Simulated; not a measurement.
**A series of single points on Cs$_{2}$RbTlF$_{6}$**

System: Cs$_{2}$RbTlF$_{6}$ (I4mm, 10 atoms in the cell).
Method: DFT PBE, scalar-relativistic, plane waves, PAW, no spin polarisation.

The 7 runs differ only in the geometry, by a shift of atoms along one path in a fixed cell. The shift s is measured from run 4: Rb3 moves along the Cartesian direction (1.00, 0.00, 0.00), and Cs1, Cs2, Tl4, F6, F7, F8 and F9 with it in fixed proportion. The structure derives from a Materials Project entry.

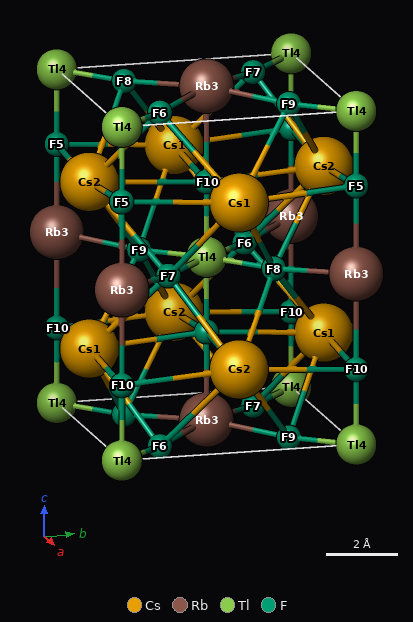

Figure 1. The structure of run 4 (ball-and-stick view of the cell 2 times as large as that of the calculation, set on its symmetry axes, seen slightly off an axis; atoms are numbered from 1 in the order of the input). An atom can appear more than once, as a periodic image.

## Input of run 4
```yaml
crystal:
  lattice:
    - [0.0, 4.8950217214, 4.8950217214]
    - [4.8950217214, 0.0, 4.8950217214]
    - [4.8950217214, 4.8950217214, 0.0]
  atoms:
    - { symbol: Cs, position: [0.2512812982, 0.2487187018, 0.2487187018] }
    - { symbol: Cs, position: [0.7512812982, 0.7487187018, 0.7487187018] }
    - { symbol: Rb, position: [0.4885087333, 0.5114912667, 0.5114912667] }
    - { symbol: Tl, position: [0.0005055593, -0.0005055593, -0.0005055593] }
    - { symbol: F, position: [0.2248350887, 0.7751649113, 0.7751649113] }
    - { symbol: F, position: [0.2318997888, 0.7681002112, 0.217746668] }
    - { symbol: F, position: [0.782253332, 0.217746668, 0.7681002112] }
    - { symbol: F, position: [0.782253332, 0.7681002112, 0.217746668] }
    - { symbol: F, position: [0.2318997888, 0.217746668, 0.7681002112] }
    - { symbol: F, position: [0.7751886319, 0.2248113681, 0.2248113681] }
basis:
  ecutwfc: 420
kpoints:
  mp_grid: { grid: [4, 4, 4] }
hamiltonian:
  xc: pbe
scf:
  occupations: { method: gaussian, width: 0.05 }
output:
  forces: true
  stress: true
  eigenvalues: true
```

Command:
```bash
dft run input.yaml --threads 2 --pin off --max-ram 5120MiB --backend cpu --events-out ev --progress --plain --runs-dir out
```

Run 2 differs from it as follows:
```diff
-    - { symbol: Cs, position: [0.2512812982, 0.2487187018, 0.2487187018] }
-    - { symbol: Cs, position: [0.7512812982, 0.7487187018, 0.7487187018] }
-    - { symbol: Rb, position: [0.4885087333, 0.5114912667, 0.5114912667] }
-    - { symbol: Tl, position: [0.0005055593, -0.0005055593, -0.0005055593] }
-    - { symbol: F, position: [0.2248350887, 0.7751649113, 0.7751649113] }
-    - { symbol: F, position: [0.2318997888, 0.7681002112, 0.217746668] }
-    - { symbol: F, position: [0.782253332, 0.217746668, 0.7681002112] }
-    - { symbol: F, position: [0.782253332, 0.7681002112, 0.217746668] }
-    - { symbol: F, position: [0.2318997888, 0.217746668, 0.7681002112] }
-    - { symbol: F, position: [0.7751886319, 0.2248113681, 0.2248113681] }
+    - { symbol: Cs, position: [0.2504270994, 0.2495729006, 0.2495729006] }
+    - { symbol: Cs, position: [0.7504270994, 0.7495729006, 0.7495729006] }
+    - { symbol: Rb, position: [0.4961695778, 0.5038304222, 0.5038304222] }
+    - { symbol: Tl, position: [0.0001685198, -0.0001685198, -0.0001685198] }
+    - { symbol: F, position: [0.2248271818, 0.7751728182, 0.7751728182] }
+    - { symbol: F, position: [0.2271820819, 0.7728179181, 0.2224643749] }
+    - { symbol: F, position: [0.7775356251, 0.2224643749, 0.7728179181] }
+    - { symbol: F, position: [0.7775356251, 0.7728179181, 0.2224643749] }
+    - { symbol: F, position: [0.2271820819, 0.2224643749, 0.7728179181] }
+    - { symbol: F, position: [0.775180725, 0.224819275, 0.224819275] }
```

## Results, with one run withheld

```csv
run,shift s of Rb3 (Å),"free energy per atom, from the lowest run given (meV)",pressure (GPa),gap on the mesh (eV),force along the path (eV/Å)
1,−0.4125,22.02,0.17,3.68,1.727
2,−0.0750,?,?,?,?
3,−0.0375,0.00,0.01,3.74,−0.352
4,0.0000,1.66,0.02,3.74,−0.537
5,0.0750,7.20,0.06,3.72,−0.949
6,0.1125,11.18,0.08,3.71,−1.182
7,0.1500,16.09,0.12,3.69,−1.440
```

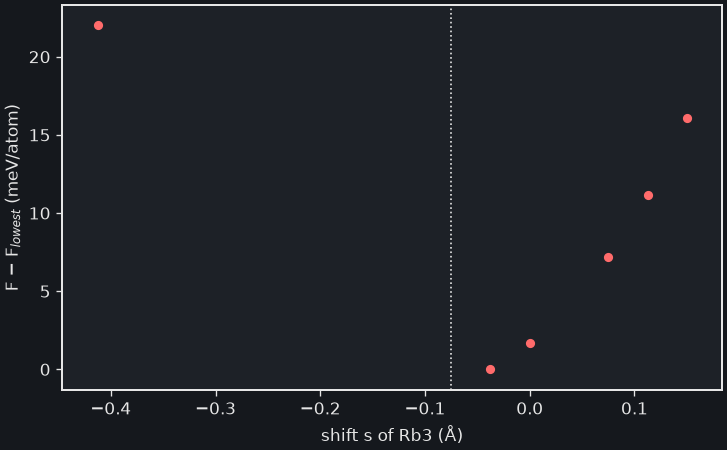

Figure 2. Free energy per atom of the runs given; the dotted line marks run 2.

Estimate the energy of run 2 from the others.

A cubic polynomial in the coordinate, fitted to the 6 runs given, misses them by at most 0.03 meV per atom. With x = s + 0.0187, it reads F = 0.73024 + 42.739 x + 273.79 x² + 71.04 x³ (meV per atom). At run 2 it gives −0.82 meV per atom, and the run itself gives −0.98. The slope of the fit gives a force −dF/ds of −0.126 eV/Å along the path (summed over the atoms that move), and the printed forces give −0.174 eV/Å. The fit has its minimum at s = −0.0993 Å. The gap on the mesh lies between 3.68 eV (run 1) and 3.74 eV (run 2); run 2 has 3.74 eV. These are gaps of this functional on this mesh, which can miss the band edges; they aren't the measured gap.

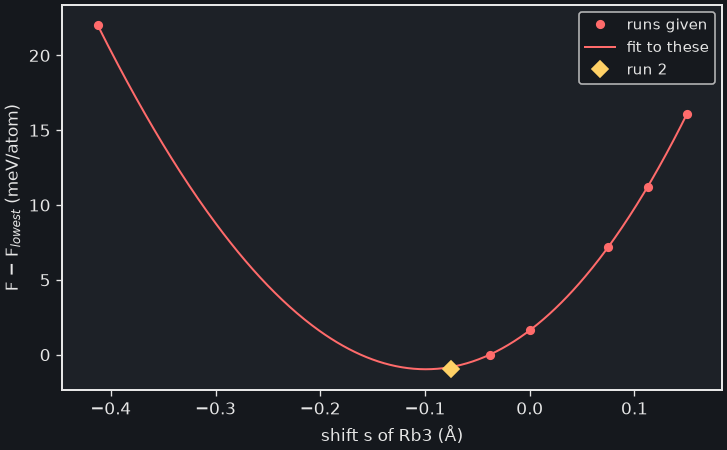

Figure 3. The fit and the withheld run.

## Output, shortened to warnings, some set-up lines, iterations and results (run 2)
```
Basis set: ecut = 420 eV, 4621 PW (Γ), exchange–correlation on 96×96×96 points (8 copies of the dense FFT grid, shifted against one another)
Symmetry: 8 space group operations
k-points: 13 of 64 (time reversal used)
Initial density: superposition of atomic densities (neutral atoms: chi_scale 0, normalization atom), corrected by the library's trained network
[...]
SCF iter   1: F=—  HF=-30910.936530 eV  |F-HF|=—  |Δ(HF+E_count)|=         —  Δρ=7.20e-4  dr2=6.00e-4  ethr=1.77e-3  ⟨swp⟩=7.5  Hψ=3090  notcnv=0  defer=9
SCF iter   2: F=—  HF=-30910.937420 eV  |F-HF|=—  |Δ(HF+E_count)|=   8.90e-4  Δρ=3.17e-4  dr2=1.11e-4  ethr=7.32e-7  ⟨swp⟩=2.8  Hψ=1341  notcnv=0  defer=32
SCF iter   3: F=—  HF=-30910.937664 eV  |F-HF|=—  |Δ(HF+E_count)|=   2.44e-4  Δρ=8.64e-5  dr2=1.37e-5  ethr=1.36e-7  ⟨swp⟩=2.1  Hψ=997  notcnv=0  defer=15
SCF iter   4: F=—  HF=-30910.937573 eV  |F-HF|=—  |Δ(HF+E_count)|=   9.12e-5  Δρ=4.42e-5  dr2=3.56e-6  ethr=1.67e-8  ⟨swp⟩=2.2  Hψ=1095  notcnv=0  defer=15
SCF iter   5: F=—  HF=-30910.937574 eV  |F-HF|=—  |Δ(HF+E_count)|=   8.15e-7  Δρ=1.42e-5  dr2=5.02e-7  ethr=4.35e-9  ⟨swp⟩=2.0  Hψ=1108  notcnv=0  defer=15
SCF iter   6: F=-30910.937575 eV  HF=-30910.937575 eV  |F-HF|=1.37e-8  |Δ(HF+E_count)|=   7.75e-7  Δρ=7.05e-6  dr2=8.05e-8  ethr=1.22e-10  ⟨swp⟩=10.6  Hψ=2989  notcnv=0
SCF 1 converged in 6 iterations: F = -30910.937575 eV  dr2 = 8.05e-8
SCF converged after 6 iterations
Free energy (F): -30910.937575 eV
Harris-Foulkes:  -30910.937575 eV  (|F-HF|=1.37e-8)
Internal energy: -30910.937575 eV  (E = F + TS)
E sigma→0 (E₀):  -30910.937575 eV
Fermi energy:    3.507982 eV
--- Per-component energies (eV) ---
  E_band       = -437.569360
  E_kinetic    = 2057.199516
  E_local      = -6720.576918  (includes V_loc(G=0)·N_el)
  E_nonlocal   = 993.906524
  E_hartree    = 2570.266175
  E_xc         = -1185.666119
  E_vxc        = -1142.167563  (∫ρ·V_xc dr)
  E_paw        = -24130.837131  (= ΣΔE_a)
  E_vpaw       = -766.489433  (= ΣTr[D̂ρ^β])
  E_aug_tail   = 0.012360  (compensation charges beyond the density's cutoff)
  E_ewald      = -4495.241981
  E_smearing   = -0.000000  (= −TS)
  E_closure    = -0.000000  (closes the sum)
  Σ components = -30910.937575   (vs F -30910.937575, Δ=0.00e0)
--- Forces (eV/Å), atoms counted from 1 ---
  atom   1  Cs     0.02175472     0.00000000    -0.00000000
  atom   2  Cs     0.02175472     0.00000000     0.00000000
  atom   3  Rb    -0.12597315    -0.00000000     0.00000000
  atom   4  Tl     0.01311495    -0.00000000     0.00000000
  atom   5  F      0.00572625    -0.00000000     0.00000000
  atom   6  F      0.01721238    -0.00007858    -0.00000000
  atom   7  F      0.01721238     0.00007858    -0.00000000
  atom   8  F      0.01721238    -0.00000000     0.00007858
  atom   9  F      0.01721238    -0.00000000    -0.00007858
  atom  10  F     -0.00522700     0.00000000    -0.00000000
  max |Σ_I F_I| component: 1.48e-8 eV/Å
--- Stress (GPa, compression-positive) ---
        0.020961       0.000000       0.000000
        0.000000       0.002284       0.000000
        0.000000       0.000000       0.002284
  P = ⅓ Tr σ = 0.0085 GPa (0.085 kbar)
```

Notes: Spin–orbit coupling is left out, which matters for Tl.

Time and hardware: 7 timed runs behind this (PBE single point; inputs of 10 atoms) needed 6.4 to 7.2 s of wall time each (median 6.9 s), on 2 threads of Arm Neoverse V1. The hosts were shared with other jobs. The program was a development build.
